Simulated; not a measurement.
# The crystal structure of In

In in the orthorhombic space group Cmcm, a = 3.768 Å, b = 5.257 Å and c = 5.016 Å. The picture shows the structure after relaxing cell and atoms with LDA.

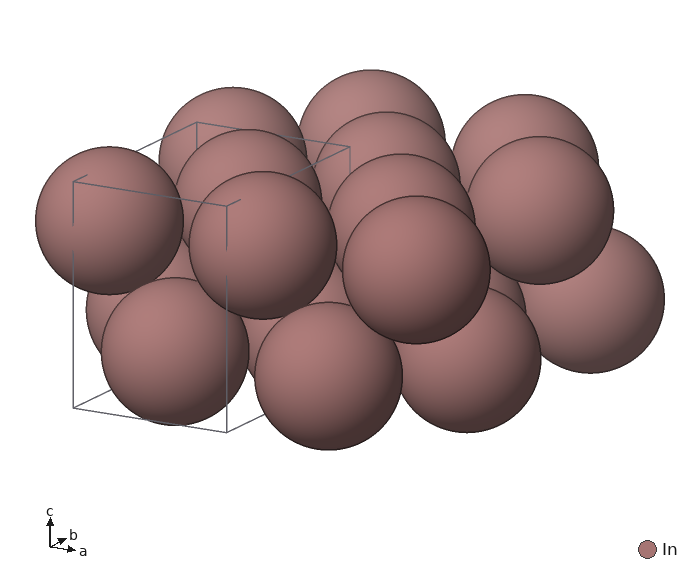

Balls are drawn so that nearest neighbours touch.

Each In has ten In neighbours, eight at 3.17–3.23 Å and two at 3.31 Å. Two more follow at 3.77 Å.

With 4 formula units in a cell of 99.4 Å³ the density is 7.68 g/cm³. In normally takes another structure (I4/mmm).

The underlying crystal structure is not the ambient form of In, or its cell was measured under non-ambient conditions.

The run (cell relaxation, LDA, In, 2 atoms, k-mesh 12×12×8, cutoff 420 eV) took 17 s on 4 threads of Intel Xeon 6975P-C (Granite Rapids), shared host.
